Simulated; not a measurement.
# O on MoS2 (001)

Aim: for MoS2, prepare the clean (001) slab, then compare the adsorption sites of O.

Program: an electronic-structure code. Level of theory: DFT PBE+D3(BJ), scalar-relativistic, plane waves, PAW. These are calculated values, not measurements.

2 further runs of the same task are left out: 2 set aside as unsound or not needed.

**1. The starting structure**

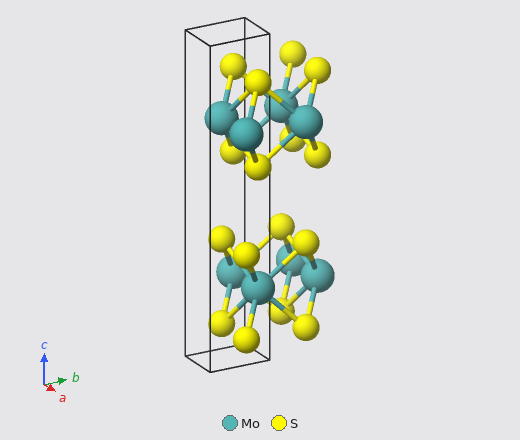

Start, viewed slightly off an axis; molybdenum teal, sulfur yellow. 2×2×1 cells are drawn.

As a file:

```xyz
6
Lattice="3.1494 0.0000 0.0000 -1.5747 2.7274 0.0000 0.0000 0.0000 12.0908" Properties=species:S:1:pos:R:3 pbc="T T T"
Mo    0.0000    1.8183    3.0227
Mo    1.5747    0.9091    9.0681
S     0.0000    1.8183    7.5022
S     1.5747    0.9091    1.4568
S     0.0000    1.8183   10.6339
S     1.5747    0.9091    4.5886
```

It is the result of an earlier relaxation at this level (volume 17.31 Å³/atom; gap on the mesh: 0.78 eV).

**2. The slab**

Planes are indexed in the bulk's conventional cell (P6_3/mmc (No. 194)), a = 3.149 Å, b = 3.149 Å, c = 12.091 Å, α = 90.00°, β = 90.00°, γ = 120.00°.

A (001) slab, 21.3 Å thick as cut, with 17 Å of vacuum; its outer planes are S (top) and S (bottom).

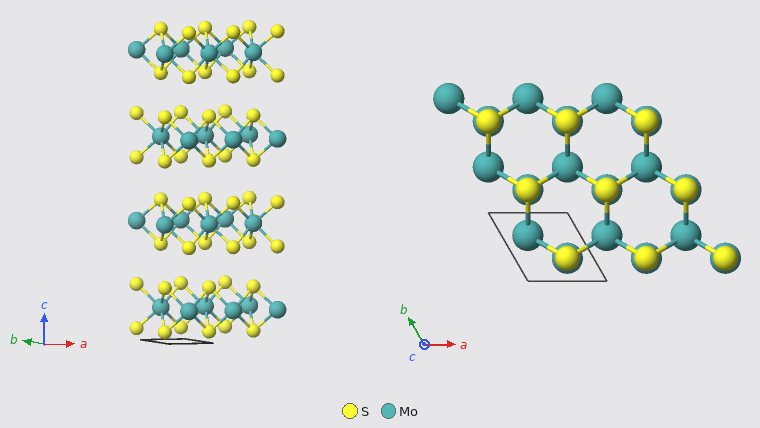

The slab as cut, seen from the side (left, normal up) and from above (right); sulfur yellow, molybdenum teal. 3×3 surface cells are drawn (two deep in side views), with atoms on the cell's edges repeated; the outline under the slab is one cell, and the vacuum is left out.

**3. Relaxing the clean slab**

Contents of input.yaml:

```yaml
crystal:
  lattice:
    - [3.1493511262, 0.0, 0.0]
    - [-1.5746755631, 2.7274180808, 0.0]
    - [0.0, 0.0, 38.2678641539]
  atoms:
    - { symbol: S, position: [0.3333333333, 0.6666666667, 0.2221184847] }
    - { symbol: Mo, position: [0.6666666667, 0.3333333333, 0.2630370647] }
    - { symbol: S, position: [0.3333333333, 0.6666666667, 0.3039556446] }
    - { symbol: S, position: [0.6666666667, 0.3333333333, 0.3800937749] }
    - { symbol: Mo, position: [0.3333333333, 0.6666666667, 0.4210123549] }
    - { symbol: S, position: [0.6666666667, 0.3333333333, 0.4619309349] }
    - { symbol: S, position: [0.3333333333, 0.6666666667, 0.5380690651] }
    - { symbol: Mo, position: [0.6666666667, 0.3333333333, 0.5789876451] }
    - { symbol: S, position: [0.3333333333, 0.6666666667, 0.6199062251] }
    - { symbol: S, position: [0.6666666667, 0.3333333333, 0.6960443554] }
    - { symbol: Mo, position: [0.3333333333, 0.6666666667, 0.7369629353] }
    - { symbol: S, position: [0.6666666667, 0.3333333333, 0.7778815153] }
basis:
  ecutwfc: 420
kpoints:
  mp_grid: { grid: [9, 9, 1] }
hamiltonian:
  xc: pbe
  dispersion: d3bj
scf:
  occupations: { method: gaussian, width: 0.05 }
output:
  forces: true
  eigenvalues: true
  write_density: true
  write_potential: true
  elf: true
  volumetric_format: npy
relax:
  adjacent_minimum: "off"
  f_tol: 0.03
  max_steps: 70
  constraints: [{ sites: [0, 1, 2, 3, 4, 5] }]
efield:
  axis: 3
  dipole_correction: true
  ramp_width: 0.04
```

Launch:

```
$ dft run input.yaml --threads 2 --pin off --max-ram 5120MiB --backend cpu --events-out ev --progress --plain --runs-dir out
```

The log of the run:

```text
Warning: RAYON_NUM_THREADS=2 ignored (pool sized by the plan → 2); use --threads N
Engine: dft, aarch64-unknown-linux-gnu
Pseudopotentials: kind: paw
Pseudopotential: S, paw, valence charge 6, recommended cutoff 420 eV (normal), S.paw
Pseudopotential: Mo, paw, valence charge 14, recommended cutoff 420 eV (normal), Mo.paw
Functional definition: PBE
  parameter kappa = 0.804
  parameter beta = 0.06672455060314922
  exchange = pbe_x(kappa = kappa, mu = beta*pi^2/3)
  correlation = pbe_c(beta = beta)
Crystal: 12 atoms, lattice volume = 328.706 Å³
Basis set: ecut = 420 eV, 6379 PW (Γ), exchange–correlation on 48×48×512 points (8 copies of the dense FFT grid, shifted against one another)
Bands: 64, of which v1, the nominal top of the filled ones, is band 52 counted from 1 (51 counted from 0)
Symmetry: 6 space group operations
k-points: 12 of 81 (time reversal used)
Non-local potential: S, projectors of the file, l = 0: 2, l = 1: 2, l = 2: 2
Non-local potential: Mo, projectors of the file, l = 0: 3, l = 1: 2, l = 2: 2, l = 3: 1
PAW form: soft (Blöchl's): semilocal exchange-correlation on the pseudo side does not see the compensation charge
PAW one-centre angular grid: S, 110 points (default); XC on 64 Gauss nodes
PAW one-centre angular grid: Mo, 590 points (default); XC on 64 Gauss nodes
Initial density: superposition of atomic densities (neutral atoms: chi_scale 0, normalization atom), corrected by the library's trained network
Initial wavefunctions: pseudopotential atomic-orbital guess
Functional: x = pbe(κ = 0.804, μ = 0.2195149727645171), c = pbe(β = 0.06672455060314922)
SCF iter   1: F=—  HF=-27055.875488 eV  |F-HF|=—  |Δ(HF+E_count)|=         —  Δρ=4.69e-3  dr2=1.23e-1  ethr=1.77e-3  p=0.000 e·Å  D=1.52e-13 V/Å  ΔV_dip=-0.00 eV  dr2_dipole=2.48e-7  V_vac-E_F(+/−)=4.62/4.62 eV  ⟨swp⟩=7.6  Hψ=3522  notcnv=0
efield: sawtooth ramp at fractional position 0.9800 (placed from the atoms, in the widest stretch of the axis that holds none; the zero of the levels goes with the place), width 0.0400; the density the first Hamiltonian is built on has a dipole p = 0.000 e·Å; the dipole correction subtracts the counter field D = 1.52e-13 V/Å, which shifts the + side's vacuum level by -0.00 eV against the − side's; the planar-averaged density in the ramp window peaks in size at 3.6e-5 e/Å³
preconditioner: auto → Resta (q_TF=auto, 2.252 Å⁻¹)  ε∞=5.9  [insulator: Δε(μ)=0.947 eV  Ē_g=7.817 eV  σ=0.050 eV  W_gap=1.00  n_scr=26 (ndim 8)  ℏωp=17.4 eV  f_vac=0.364  D(μ)=0.00/eV (n_scr^D=0)  ε∞_Penn≈5.9  vacuum switching on, ρ_ref=4.4e-3 e/Å³]
SCF iter   2: F=—  HF=-27055.887175 eV  |F-HF|=—  |Δ(HF+E_count)|=   1.17e-2  Δρ=2.67e-3  dr2=1.43e-2  ethr=1.18e-4  p=-0.000 e·Å  D=-4.42e-5 V/Å  ΔV_dip=0.00 eV  dr2_dipole=1.30e-7  V_vac-E_F(+/−)=4.84/4.84 eV  ⟨swp⟩=2.3  Hψ=1276  notcnv=0  defer=41
SCF iter   3: F=—  HF=-27055.892809 eV  |F-HF|=—  |Δ(HF+E_count)|=   5.63e-3  Δρ=1.50e-3  dr2=3.09e-3  ethr=1.37e-5  p=-0.000 e·Å  D=-1.53e-5 V/Å  ΔV_dip=0.00 eV  dr2_dipole=9.75e-10  V_vac-E_F(+/−)=4.76/4.76 eV  ⟨swp⟩=2.0  Hψ=1057  notcnv=0  defer=41
SCF iter   4: F=—  HF=-27055.895724 eV  |F-HF|=—  |Δ(HF+E_count)|=   2.92e-3  Δρ=6.83e-4  dr2=9.78e-4  ethr=2.97e-6  p=-0.000 e·Å  D=-4.60e-6 V/Å  ΔV_dip=0.00 eV  dr2_dipole=9.96e-9  V_vac-E_F(+/−)=4.76/4.76 eV  ⟨swp⟩=2.2  Hψ=1143  notcnv=0  defer=41
SCF iter   5: F=—  HF=-27055.896271 eV  |F-HF|=—  |Δ(HF+E_count)|=   5.47e-4  Δρ=1.53e-4  dr2=4.90e-5  ethr=9.41e-7  p=0.000 e·Å  D=4.59e-6 V/Å  ΔV_dip=-0.00 eV  dr2_dipole=6.68e-10  V_vac-E_F(+/−)=4.77/4.77 eV  ⟨swp⟩=2.1  Hψ=1032  notcnv=0  defer=41
SCF iter   6: F=-27055.896305 eV  HF=-27055.896306 eV  |F-HF|=1.42e-6  |Δ(HF+E_count)|=   3.51e-5  Δρ=3.09e-5  dr2=5.93e-6  ethr=2.16e-8  p=0.000 e·Å  D=1.28e-6 V/Å  ΔV_dip=-0.00 eV  dr2_dipole=2.48e-11  V_vac-E_F(+/−)=4.76/4.76 eV  ⟨swp⟩=19.7  Hψ=8295  notcnv=0
SCF 1 converged in 6 iterations: F = -27055.896305 eV  dr2 = 5.93e-6
  Residual-converged pass: ⟨swp⟩=1.0  Hψ=816  notcnv=0  max |occ|·‖R‖ = 7.0e-9 eV (tolerance 1.0e-8 eV)  dr2=5.93e-6  dr2_onsite=1.97e-8  max |Δocc| = 4.2e-54
relax step   1: F+E_penalty+E_count = -27055.89630500 eV  Δ(F+E_penalty+E_count) = +0.000e0 eV  max|allowed force component| = 4.522e-2 eV/Å  Δτ_max = 0.0000 Å  (6 SCF iters, dr2 threshold 2.25e-5 eV, accepted)
[... 14 lines left out ...]
relax step   2: F+E_penalty+E_count = -27055.89626647 eV  Δ(F+E_penalty+E_count) = +3.852e-5 eV  max|allowed force component| = 1.318e-2 eV/Å  Δτ_max = 0.0178 Å  (8 SCF iters, rejected (line search))
[... 10 lines left out ...]
relax step   3: F+E_penalty+E_count = -27055.89630675 eV  Δ(F+E_penalty+E_count) = -1.749e-6 eV  max|allowed force component| = 4.504e-2 eV/Å  Δτ_max = 0.0000 Å  (7 SCF iters, accepted)
[... 9 lines left out ...]
relax step   4: F+E_penalty+E_count = -27055.89628180 eV  Δ(F+E_penalty+E_count) = +2.494e-5 eV  max|allowed force component| = 1.304e-2 eV/Å  Δτ_max = 0.0170 Å  (7 SCF iters, rejected (line search))
[... 8 lines left out ...]
relax step   5: F+E_penalty+E_count = -27055.89638595 eV  Δ(F+E_penalty+E_count) = -7.920e-5 eV  max|allowed force component| = 5.289e-3 eV/Å  Δτ_max = 0.0081 Å  (6 SCF iters, accepted)
SCF converged after 6 iterations
Free energy (F): -27055.896386 eV
Harris-Foulkes:  -27055.896386 eV  (|F-HF|=4.29e-10)
Internal energy: -27055.896386 eV  (E = F + TS)
E sigma→0 (E₀):  -27055.896386 eV
Fermi energy:    5.768011 eV
Dipole field:    D = 0.000035 V/Å  (p = 0.000064 e·Å, saw-weighted, corrected)
Work function:   Φ+ = 4.7593 eV   Φ− = 4.7607 eV
Levels:          The Fermi level and band energies are counted from a zero that moves with the ramp; work functions are not
--- Per-component energies (eV) ---
  E_band       = -1211.017433
  E_kinetic    = 2628.169242
  E_local      = -111881.150818  (includes V_loc(G=0)·N_el)
  E_nonlocal   = 796.980230
  E_hartree    = 54740.479514
  E_xc         = -1515.712878
  E_vxc        = -1622.338015  (∫ρ·V_xc dr)
  E_paw        = -17606.350326  (= ΣΔE_a)
  E_vpaw       = -613.652599  (= ΣTr[D̂ρ^β])
  E_aug_tail   = 0.000164  (compensation charges beyond the density's cutoff)
  E_efield     = 0.000000  (sawtooth field / dipole correction)
  E_vefield    = -0.000005  (∫n·V_field dr)
  E_ewald      = 45786.570710
  E_disp       = -4.882224  (pairwise vdW)
  E_smearing   = -0.000000  (= −TS)
  E_closure    = 0.000000  (closes the sum)
  Σ components = -27055.896386   (vs F -27055.896386, Δ=0.00e0)
--- Forces (eV/Å), atoms counted from 1 ---
  atom   1  S      0.00000000    -0.00000000    -0.04502550
  atom   2  Mo     0.00000000    -0.00000000     0.02407491
  atom   3  S     -0.00000000    -0.00000000     0.01664605
  atom   4  S      0.00000000     0.00000000     0.00170214
  atom   5  Mo    -0.00000000     0.00000000     0.00111490
  atom   6  S      0.00000000     0.00000000    -0.00043964
  atom   7  S      0.00000000    -0.00000000    -0.00032930
  atom   8  Mo     0.00000000    -0.00000000     0.00012245
  atom   9  S      0.00000000    -0.00000000     0.00122379
  atom  10  S      0.00000000     0.00000000    -0.00007253
  atom  11  Mo     0.00000000     0.00000000    -0.00426859
  atom  12  S      0.00000000     0.00000000     0.00528927
  max |Σ_I F_I| component: 3.79e-5 eV/Å
--- Band table (eV; the first three rows and the last of 12) ---
  k-point 0: bands = ["-56.2219", "-56.2217", "-56.2191", "-56.2186", "-30.3830", "-30.3828", "-30.3804", "-30.3794", "-30.1387", "-30.1387", "-30.1385", "-30.1385", "-30.1350", "-30.1350", "-30.1337", "-30.1337", "-9.7706", "-9.6840", "-9.5741", "-9.4878", "-8.5304", "-8.3684", "-8.2028", "-8.0860", "-1.6451", "-1.3664", "-0.9980", "-0.6716", "1.8373", "2.0040", "2.0040", "2.0118", "2.0118", "2.0212", "2.0212", "2.0307", "2.0307", "2.3653", "3.0252", "3.1166", "3.1166", "3.1383", "3.1383", "3.1596", "3.1596", "3.1695", "3.1695", "3.7112", "4.2130", "4.7567", "5.0870", "5.2726", "7.4129", "7.4129", "7.4214", "7.4214", "7.4414", "7.4414", "7.4525", "7.4525", "7.5868", "7.5868", "7.6533", "7.6533"]
[... 3 lines left out ...]
--- Relaxed structure (5 steps of the walk, 3 accepted, 0 SCFs on fresh bases) ---
  F+E_penalty+E_count = -27055.89638595 eV   max|allowed force component| = 5.289e-3 eV/Å
  atoms:
    - { symbol: S, position: [0.3333333333333332, 0.6666666666666665, 0.2221184847] }
    - { symbol: Mo, position: [0.6666666666666665, 0.33333333333333326, 0.2630370647] }
    - { symbol: S, position: [0.3333333333333332, 0.6666666666666665, 0.30395564459999996] }
    - { symbol: S, position: [0.6666666666666665, 0.33333333333333326, 0.38009377489999996] }
    - { symbol: Mo, position: [0.3333333333333332, 0.6666666666666665, 0.4210123549] }
    - { symbol: S, position: [0.6666666666666665, 0.33333333333333326, 0.4619309348999999] }
    - { symbol: S, position: [0.3333333333333332, 0.6666666666666665, 0.5380480791962231] }
    - { symbol: Mo, position: [0.6666666666666665, 0.33333333333333326, 0.5789656431959112] }
    - { symbol: S, position: [0.3333333333333332, 0.6666666666666665, 0.6198841585337853] }
    - { symbol: S, position: [0.6666666666666665, 0.33333333333333326, 0.6961758115071303] }
    - { symbol: Mo, position: [0.3333333333333332, 0.6666666666666665, 0.7371177194693305] }
    - { symbol: S, position: [0.6666666666666665, 0.33333333333333326, 0.7780941408146287] }
```

Run time: 84 s. Hardware: 2 threads of Arm Neoverse V2, shared host; peak memory 0.69 GiB.

Step by step:

| step | E - E(step 1) (eV/cell) | largest force component (eV/Å) |
| --- | --- | --- |
| 1 | 0.0000 | 0.0452 |
| 2 | 0.0000 | 0.0132 |
| 3 | 0.0000 | 0.0450 |
| 4 | 0.0000 | 0.0130 |
| 5 | -0.0001 | 0.0053 |

Step 1 is the start. Steps 2, 4 were tried and not accepted.

A dipole layer in the vacuum cancels the field that periodic copies would set up if the slab's two faces differ.

Atoms 1, 2, 3, 4, 5, 6, counted from 1, stay fixed.

This gives gap on the mesh 1.00 eV; ionisation potential 5.25 eV; electron affinity 4.26 eV.

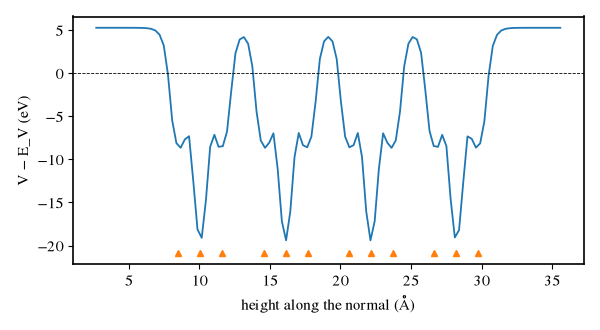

Plane-averaged electrostatic potential energy of an electron across the slab, counted from the valence-band top; triangles mark the atomic planes. The flat parts are the vacuum levels.

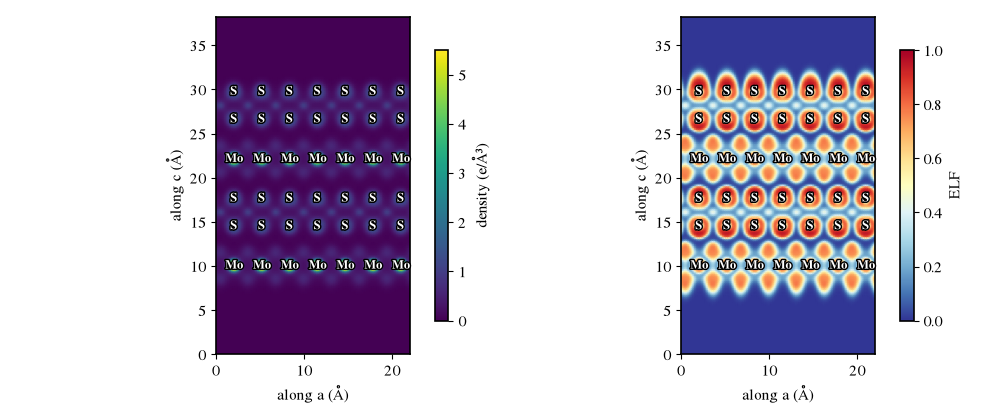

Density (left) and ELF (right) in a lattice plane of the grid's cell (edges 3.15 and 38.27 Å, at 0.333 of the third edge), which holds Mo and S. Only atoms in the plane are labelled; the density scale stops at 5.50 e/Å³. Both are smooth fields of the valence electrons: close to the nuclei they are not physical.

Outside the cores ELF peaks at 0.96 beside S, off the lines to its neighbours, 0.9 Å from S; 0.86 on the S–Mo line, 0.8 Å from S; 0.46 between the atoms, 1.8 Å from Mo.

(Continued in part 2 of 4.)
